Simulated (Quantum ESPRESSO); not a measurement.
# Angle-resolved view of the (001) face of hcp Zn (6-atom slab), part 2 of 5

Wanted: the bands by layer, the work function or ionisation potential, and valence spectra of the (001) face of hcp Zn (6-atom slab).

Quantum ESPRESSO 7.5; DFT, PBEsol, plane waves, ultrasoft GBRV pseudopotentials, scalar-relativistic.

So far. Step 2 (The crystal that the slab is cut from): The run ends at a pressure of -5.38 GPa.

## (3) Relaxing the atoms

System of this step: Zn. The cell holds 6 atoms: 6 Zn. Cell: a = 2.670 Å, b = 2.670 Å, c = 25.415 Å, α = 90.0°, β = 90.0°, γ = 120.0°. It derives from Zn. How the cell was made: stoichiometric; both faces alike. Regions: L1, 1 atom (1 Zn); L2, 1 atom (1 Zn); L3, 1 atom (1 Zn); mid, 1 atom (1 Zn); rest, 2 atoms (2 Zn). Vacuum lies along c.

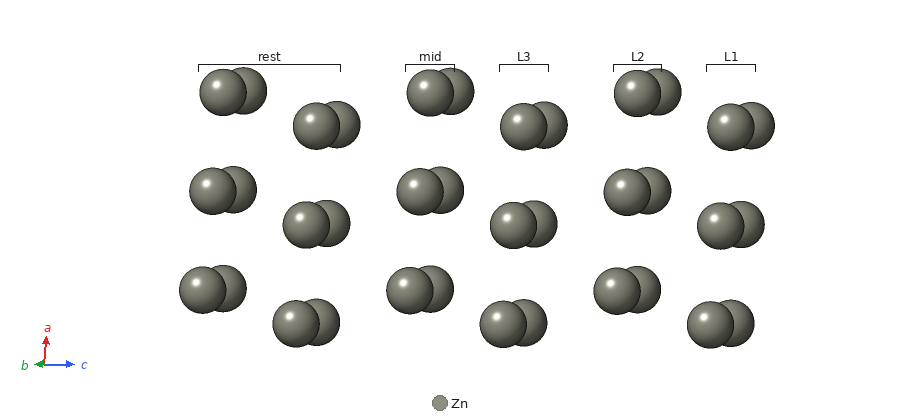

The cell of this step (zinc grey). 3×2×1 cells are drawn.

Levels and vacuum steps follow bond lengths, so the atoms are relaxed first. 2 atoms are held to stand for the bulk.

relax.in

```
&control
  calculation = 'relax'
  prefix = 'pes'
  outdir = './tmp'
  pseudo_dir = './pp'
  tprnfor = .true.
  nstep = 45
  forc_conv_thr = 0.00117
/
&system
  ibrav = 0
  nat = 6
  ntyp = 1
  ecutwfc = 40.0
  ecutrho = 200.0
  occupations = 'smearing'
  nbnd = 68
  smearing = 'fd'
  degauss = 0.00367
/
&electrons
  conv_thr = 3.6e-08
  mixing_beta = 0.3
  electron_maxstep = 120
  mixing_mode = 'local-TF'
/
&ions
/
ATOMIC_SPECIES
Zn 65.3800 zn_pbesol_v1.uspp.F.UPF
CELL_PARAMETERS angstrom
 2.670000000 0.000000000 0.000000000
 -1.335000000 2.312287828 0.000000000
 0.000000000 0.000000000 25.415000000
ATOMIC_POSITIONS crystal
Zn 0.333333333 0.666666667 0.744245524
Zn 0.666666667 0.333333333 0.646547315
Zn 0.333333333 0.666666667 0.548849105 0 0 0
Zn 0.666666667 0.333333333 0.451150895 0 0 0
Zn 0.333333333 0.666666667 0.353452685
Zn 0.666666667 0.333333333 0.255754476
K_POINTS automatic
12 12 1 0 0 0
```

On the command line:

```sh
> OMP_NUM_THREADS=1 mpirun -n 4 pw.x -nk 4 -in relax.in > relax.out
```

What it wrote:

```text
[banner, memory and clock lines left out]
Program PWSCF v.7.5 starts

          URL

     Message from routine setup:
     using ibrav=0 with symmetry is DISCOURAGED, use correct ibrav instead

     G-vector sticks info

     bravais-lattice index     =            0
     lattice parameter (alat)  =       5.0456  a.u.
     unit-cell volume          =    1058.8632 (a.u.)^3
     number of atoms/cell      =            6
     number of atomic types    =            1
     number of electrons       =       120.00
     number of Kohn-Sham states=           68
     kinetic-energy cutoff     =      40.0000  Ry
     charge density cutoff     =     200.0000  Ry
     scf convergence threshold =      3.6E-08
     mixing beta               =       0.3000
     number of iterations used =            8  local-TF  mixing
     energy convergence thresh.=      1.0E-04
     force convergence thresh. =      1.2E-03
     Exchange-correlation= SLA  PW   PSX  PSC
                           (   1   4  10   8   0   0   0)
     nstep                     =           45

     celldm(1)=   5.045569  celldm(2)=   0.000000  celldm(3)=   0.000000
     celldm(4)=   0.000000  celldm(5)=   0.000000  celldm(6)=   0.000000

     crystal axes: (cart. coord. in units of alat)
               a(1) = (   1.000000   0.000000   0.000000 )
               a(2) = (  -0.500000   0.866025   0.000000 )
               a(3) = (   0.000000   0.000000   9.518727 )

     reciprocal axes: (cart. coord. in units 2 pi/alat)
               b(1) = (  1.000000  0.577350 -0.000000 )
               b(2) = (  0.000000  1.154701  0.000000 )
               b(3) = (  0.000000 -0.000000  0.105056 )

     PseudoPot. # 1 for Zn read from file:
     ./pp/zn_pbesol_v1.uspp.F.UPF
     Pseudo is Ultrasoft, Zval = 20.0
     Generated by new atomic code, or converted to UPF format
     Using radial grid of  943 points,  6 beta functions with:
                l(1) =   0
                l(2) =   0
                l(3) =   1
                l(4) =   1
                l(5) =   2
                l(6) =   2
     Q(r) pseudized with  8 coefficients,  rinner =    1.100   1.100   1.100
                                                       1.100   1.100

     atomic species   valence    mass     pseudopotential
     Zn               20.00    65.38000     Zn( 1.00)

     12 Sym. Ops., with inversion, found

   Cartesian axes

     site n.     atom                  positions (alat units)
         1        Zn     tau(   1) = (  -0.0000000   0.5773503   7.0842697  )
         2        Zn     tau(   2) = (   0.5000000   0.2886751   6.1543071  )
         3        Zn     tau(   3) = (  -0.0000000   0.5773503   5.2243446  )
         4        Zn     tau(   4) = (   0.5000000   0.2886751   4.2943820  )
         5        Zn     tau(   5) = (  -0.0000000   0.5773503   3.3644195  )
         6        Zn     tau(   6) = (   0.5000000   0.2886751   2.4344569  )

     number of k points=    19  Fermi-Dirac smearing, width (Ry)=  0.0037
                       cart. coord. in units 2pi/alat
        k(    1) = (   0.0000000   0.0000000   0.0000000), wk =   0.0138889
        k(    2) = (   0.0000000   0.0962250   0.0000000), wk =   0.0833333
        k(    3) = (   0.0000000   0.1924501   0.0000000), wk =   0.0833333
        k(    4) = (   0.0000000   0.2886751   0.0000000), wk =   0.0833333
        k(    5) = (   0.0000000   0.3849002   0.0000000), wk =   0.0833333
        k(    6) = (   0.0000000   0.4811252   0.0000000), wk =   0.0833333
        k(    7) = (   0.0000000  -0.5773503   0.0000000), wk =   0.0416667
        k(    8) = (   0.0833333   0.1443376   0.0000000), wk =   0.0833333
        k(    9) = (   0.0833333   0.2405626   0.0000000), wk =   0.1666667
        k(   10) = (   0.0833333   0.3367877   0.0000000), wk =   0.1666667
        k(   11) = (   0.0833333   0.4330127   0.0000000), wk =   0.1666667
        k(   12) = (   0.0833333   0.5292377   0.0000000), wk =   0.1666667
        k(   13) = (   0.1666667   0.2886751   0.0000000), wk =   0.0833333
        k(   14) = (   0.1666667   0.3849002   0.0000000), wk =   0.1666667
        k(   15) = (   0.1666667   0.4811252   0.0000000), wk =   0.1666667
        k(   16) = (   0.1666667   0.5773503   0.0000000), wk =   0.0833333
        k(   17) = (   0.2500000   0.4330127   0.0000000), wk =   0.0833333
        k(   18) = (   0.2500000   0.5292377   0.0000000), wk =   0.1666667
        k(   19) = (   0.3333333   0.5773503   0.0000000), wk =   0.0277778

     Dense  grid:    50593 G-vectors     FFT dimensions: (  24,  24, 225)

     Smooth grid:    36187 G-vectors     FFT dimensions: (  24,  24, 200)

     Initial potential from superposition of free atoms

     starting charge     119.9992, renormalised to     120.0000

     negative rho (up, down):  4.164E-04 0.000E+00
     Starting wfcs are   78 randomized atomic wfcs

     per-process dynamical memory:    63.9 Mb

     Self-consistent Calculation

     iteration #  1     ecut=    40.00 Ry     beta= 0.30
     Davidson diagonalization with overlap
     ethr =  1.00E-02,  avg # of iterations =  3.8

     Threshold (ethr) on eigenvalues was too large:
     Diagonalizing with lowered threshold

     Davidson diagonalization with overlap
     ethr =  1.67E-04,  avg # of iterations =  3.3

     negative rho (up, down):  4.252E-04 0.000E+00

     total energy              =   -2767.42192823 Ry
     estimated scf accuracy    <       0.20227203 Ry

     iteration #  2     ecut=    40.00 Ry     beta= 0.30
     Davidson diagonalization with overlap
     ethr =  1.69E-04,  avg # of iterations =  1.0

     negative rho (up, down):  4.540E-04 0.000E+00

     total energy              =   -2767.39760442 Ry
     estimated scf accuracy    <       0.08173464 Ry

     iteration #  3     ecut=    40.00 Ry     beta= 0.30
     Davidson diagonalization with overlap
     ethr =  6.81E-05,  avg # of iterations =  2.0

     negative rho (up, down):  4.190E-04 0.000E+00

     total energy              =   -2767.40618291 Ry
     estimated scf accuracy    <       0.00870623 Ry

     iteration #  4     ecut=    40.00 Ry     beta= 0.30
     Davidson diagonalization with overlap
     ethr =  7.26E-06,  avg # of iterations =  2.8

     negative rho (up, down):  3.835E-04 0.000E+00

     total energy              =   -2767.40634212 Ry
     estimated scf accuracy    <       0.00038623 Ry

     iteration #  5     ecut=    40.00 Ry     beta= 0.30
     Davidson diagonalization with overlap
     ethr =  3.22E-07,  avg # of iterations =  2.2

     negative rho (up, down):  3.588E-04 0.000E+00

[...]
XML data file
     NEW-OLD atomic charge density approx. for the potential

[...]
per-process dynamical memory:    81.1 Mb

     Self-consistent Calculation

[...]
Threshold (ethr) on eigenvalues was too large:
     Diagonalizing with lowered threshold

[...]
total energy              =   
[... cut ...]
 -74.3891 -74.3891
[...]
the Fermi energy is     6.1426 ev

!    total energy              =   -2767.40826057 Ry
[...]
smearing contrib. (-TS)   =      -0.00087418 Ry
     internal energy E=F+TS    =   -2767.40738639 Ry

     The total energy is F=E-TS. E is the sum of the following terms:
     one-electron contribution =  -14594.77079621 Ry
     hartree contribution      =    7307.60472357 Ry
     xc contribution           =    -250.21867518 Ry
     ewald contribution        =    4769.97736143 Ry

     convergence has been achieved in   9 iterations

     Forces acting on atoms (cartesian axes, Ry/au):

     atom    1 type  1   force =    -0.00000000   -0.00000000    0.00185678
     atom    2 type  1   force =    -0.00000000   -0.00000000   -0.00666871
     atom    3 type  1   force =     0.00000000    0.00000000   -0.00271407
     atom    4 type  1   force =    -0.00000000    0.00000000    0.00271407
     atom    5 type  1   force =    -0.00000000   -0.00000000    0.00666871
     atom    6 type  1   force =     0.00000000   -0.00000000   -0.00185678

     Total force =     0.009790     Total SCF correction =     0.000221
     Energy error            =      2.3E-04 Ry
     Gradient error          =      6.7E-03 Ry/Bohr

     number of scf cycles    =  11
     number of bfgs steps    =  10

     energy             old  =   -2767.4080335506 Ry
     energy             new  =   -2767.4082605664 Ry

     CASE: energy            _new < energy            _old

     new trust radius        =       0.0879096521 bohr
     new conv_thr            =       0.0000000008 Ry

ATOMIC_POSITIONS (crystal)
Zn               0.3333333330        0.6666666670        0.7351695757
Zn               0.6666666670        0.3333333330        0.6434296775
Zn               0.3333333330        0.6666666670        0.5488491050    0   0   0
Zn               0.6666666670        0.3333333330        0.4511508950    0   0   0
Zn               0.3333333330        0.6666666670        0.3565703225
Zn               0.6666666670        0.3333333330        0.2648304243

     XML data file
     NEW-OLD atomic charge density approx. for the potential

[...]
per-process dynamical memory:    81.1 Mb

     Self-consistent Calculation

[...]
Threshold (ethr) on eigenvalues was too large:
     Diagonalizing with lowered threshold

[...]
total energy              =   -2767.40843866 Ry
[...]
iteration #  2     ecut=    40.00 Ry     beta= 0.30
     Davidson diagonalization with overlap
     ethr =  8.73E-08,  avg # of iterations =  1.0

     negative rho (up, down):  4.965E-04 0.000E+00

     total energy              =   -2767.40843329 Ry
     estimated scf accuracy    <       0.00005946 Ry

     iteration #  3     ecut=    40.00 Ry     beta= 0.30
     Davidson diagonalization with overlap
     ethr =  4.95E-08,  avg # of iterations =  2.0

     negative rho (up, down):  4.874E-04 0.000E+00

     total energy              =   -2767.40843693 Ry
     estimated scf accuracy    <       0.00000696 Ry

     iteration #  4     ecut=    40.00 Ry     beta= 0.30
     Davidson diagonalization with overlap
     ethr =  5.80E-09,  avg # of iterations =  2.1

     negative rho (up, down):  4.713E-04 0.000E+00

     total energy              =   -2767.40843867 Ry
     estimated scf accuracy    <       0.00000113 Ry

     iteration #  5     ecut=    40.00 Ry     beta= 0.30
     Davidson diagonalization with overlap
     ethr =  9.43E-10,  avg # of iterations =  2.1

     negative rho (up, down):  4.622E-04 0.000E+00

     total energy              =   -2767.40843913 Ry
     estimated scf accuracy    <       0.00000031 Ry

     iteration #  6     ecut=    40.00 Ry     beta= 0.30
     Davidson diagonalization with overlap
     ethr =  2.62E-10,  avg # of iterations =  2.0

     negative rho (up, down):  4.582E-04 0.000E+00

     total energy              =   -2767.40843926 Ry
     estimated scf accuracy    <       0.00000002 Ry

     iteration #  7     ecut=    40.00 Ry     beta= 0.30
     Davidson diagonalization with overlap
     ethr =  1.48E-11,  avg # of iterations =  2.1

     negative rho (up, down):  4.553E-04 0.000E+00

     total energy              =   -2767.40843929 Ry
     estimated scf accuracy    <          4.4E-09 Ry

     iteration #  8     ecut=    40.00 Ry     beta= 0.30
     Davidson diagonalization with overlap
     ethr =  3.68E-12,  avg # of iterations =  2.0

     negative rho (up, down):  4.531E-04 0.000E+00

     total energy              =   -2767.40843933 Ry
     estimated scf accuracy    <          1.5E-09 Ry

     iteration #  9     ecut=    40.00 Ry     beta= 0.30
     Davidson diagonalization with overlap
     ethr =  1.28E-12,  avg # of iterations =  2.0

     negative rho (up, down):  4.491E-04 0.000E+00

     End of self-consistent calculation

[...]
k = 0.0000-0.5774 0.0000 (  4546 PWs)   bands (ev):

[...]
k = 0.0833 0.5292 0.0000 (  4539 PWs)   bands (ev):

  -120.3490-120.3490-120.2734-120.2732-120.0909-120.0909 -74.6738 -74.6738
[...]
8.6640   9.9450  10.1407  12.0049

          k = 0.1667 0.2887 0.0000 (  4529 PWs)   bands (ev):

  -120.3500-120.3500-120.2744-120.2741-120.0919-120.0919 -74.6632 -74.6632
[...]
12.0781  13.0169  13.3287  13.4909

          k = 0.1667 0.3849 0.0000 (  4553 PWs)   bands (ev):

  -120.3494-120.3494-120.2738-120.2736-120.0913-120.0913 -74.6679 -74.6679
[...]
11.0361  11.5175  12.0940  12.1614

          k = 0.1667 0.4811 0.0000 (  4546 PWs)   bands (ev):

  -120.3490-120.3490-120.2734-120.2732-120.0909-120.0909 -74.6713 -74.6713
[...]
9.4205  10.5651  11.0545  11.5009

          k = 0.1667 0.5774 0.0000 (  4549 PWs)   bands (ev):

  -120.3489-120.3489-120.2732-120.2731-120.0908-120.0908 -74.6726 -74.6726
[...]
8.9310   9.6028  11.0271  11.2840

          k = 0.2500 0.4330 0.0000 (  4553 PWs)   bands (ev):

  -120.3490-120.3490-120.2734-120.2732-120.0909-120.0909 -74.6697 -74.6697
[...]
9.5599  10.1506  10.4151  10.8134

          k = 0.2500 0.5292 0.0000 (  4547 PWs)   bands (ev):

  -120.3488-120.3488-120.2731-120.2730-120.0907-120.0907 -74.6700 -74.6700
[...]
4.9377   5.8790   6.1700   6.3960   7.5963   7.6699   8.4754   8.5858
     8.9423   9.0171   9.8699   9.9049

          k = 0.3333 0.5774 0.0000 (  4551 PWs)   bands (ev):

  -120.3487-120.3487-120.2730-120.2730-120.0906-120.0906 -74.6668 -74.6668
   -74.6667 -74.6667 -74.6608 -74.6608 -74.5915 -74.5912 -74.5912 -74.5901
   -74.5860 -74.5860 -74.4147 -74.4147 -74.4043 -74.4043 -74.4043 -74.4043
    -2.0658  -2.0130  -1.9733  -1.9733  -1.9365  -1.9365  -1.8724  -1.8724
    -1.8614  -1.8275  -1.7809  -1.6853  -1.6853  -1.5958  -1.5958  -1.4904
    -1.4857  -1.4026  -1.3968  -1.3968  -1.3910  -1.3753  -1.2386  -1.2053
    -1.1419  -1.1419  -1.0806  -1.0806  -1.0166  -1.0166   5.9125   5.9125
     6.1201   6.2375   6.2375   6.5409   6.9963   6.9963   7.4380   8.4659
     8.4664   8.4664   9.6983   9.7280

     the Fermi energy is     6.1243 ev

!    total energy              =   -2767.40843936 Ry
     estimated scf accuracy    <          4.0E-10 Ry
     smearing contrib. (-TS)   =      -0.00080622 Ry
     internal energy E=F+TS    =   -2767.40763314 Ry

     The total energy is F=E-TS. E is the sum of the following terms:
     one-electron contribution =  -14818.06685426 Ry
     hartree contribution
```

Wall time 24 min (4 MPI ranks of Intel Xeon at 2.50GHz (Skylake/Cascade Lake), shared host).

Step by step:

```
step  energy less that of the first step (eV)  largest force (eV/Å)
   1                                   0.0000                0.1228
   2                                  -0.0006                0.1236
   3                                  -0.0013                0.1187
   4                                  -0.0023                0.1143
   5                                  -0.0038                0.1078
   6                                  -0.0059                0.1000
   7                                  -0.0088                0.0875
   8                                  -0.0127                0.0719
   9                                  -0.0175                0.1005
  10                                  -0.0225                0.1356
  11                                  -0.0256                0.1715
  12                                  -0.0280                0.1916
  13                                  -0.0306                0.1802
  14                                  -0.0361                0.1867
  15                                  -0.0404                0.2492
  16                                  -0.0406                0.2510
```

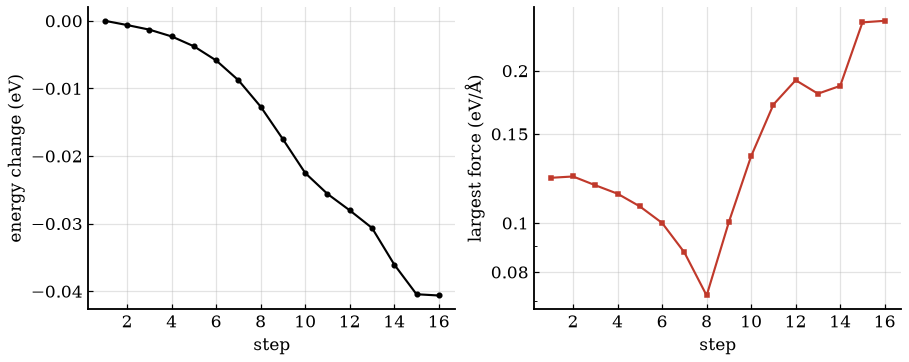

Energy and largest force along the relaxation.

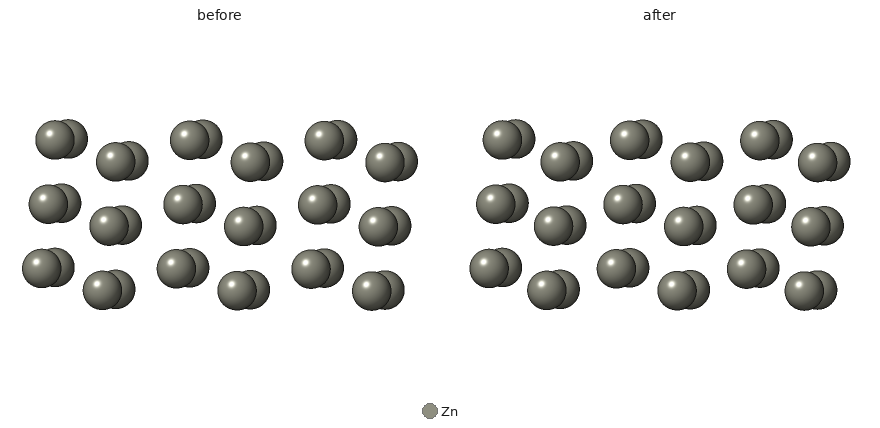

Before and after, at one scale.

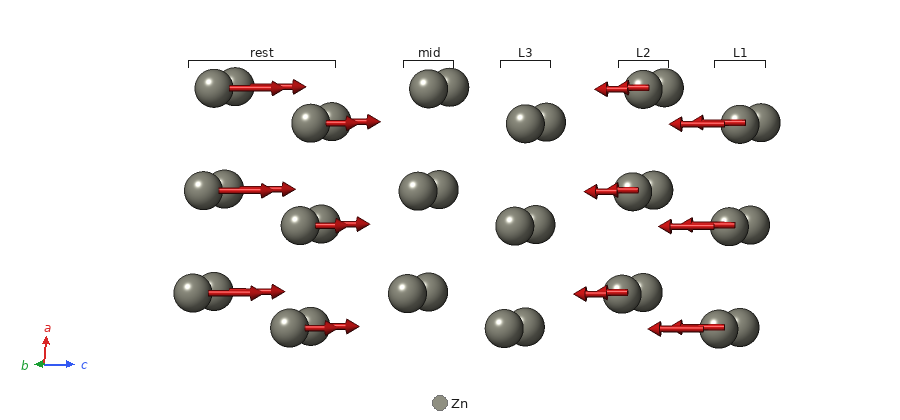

Displacements in the relaxation, exaggerated; the longest in the cell stands for 0.27 Å. 3×2×1 cells are drawn.

The atoms that moved most (Å):

```
atom     dx     dy      dz  length
 Zn6  0.000  0.000   0.273   0.273
 Zn1  0.000  0.000  -0.273   0.273
 Zn5  0.000  0.000   0.165   0.165
 Zn2  0.000  0.000  -0.165   0.165
```

The relaxed structure:

```xyz
6
Lattice="2.6700 0.0000 0.0000 -1.3350 2.3123 0.0000 0.0000 0.0000 25.4150" Properties=species:S:1:pos:R:3
Zn    0.0000    1.5415   18.6419
Zn    1.3350    0.7708   16.2675
Zn    0.0000    1.5415   13.9490
Zn    1.3350    0.7708   11.4660
Zn    0.0000    1.5415    9.1475
Zn    1.3350    0.7708    6.7731
```

Numbers from this step:

* free energy: -37652.5226 eV
* Fermi energy: 6.085 eV

The relaxation ends 6.8 meV an atom lower, with a reported largest force of 0.25 eV/Å.

[end of part 2 of 5]

[Logs are printed without paths, hosts, clocks, repeated set-up lines and the standing remarks that a program may print on its own settings, such as how far it seeks lower states.]

[Hosts, paths, dates, database ids (printed as entryN), source tags and the programs' standing remarks are cut or masked in the printed files.]

[Maps of the electrostatic potential energy from the unnamed code leave out the sawtooth potential of an applied field or a dipole correction, so their vacuum need not be flat; work functions include it.]
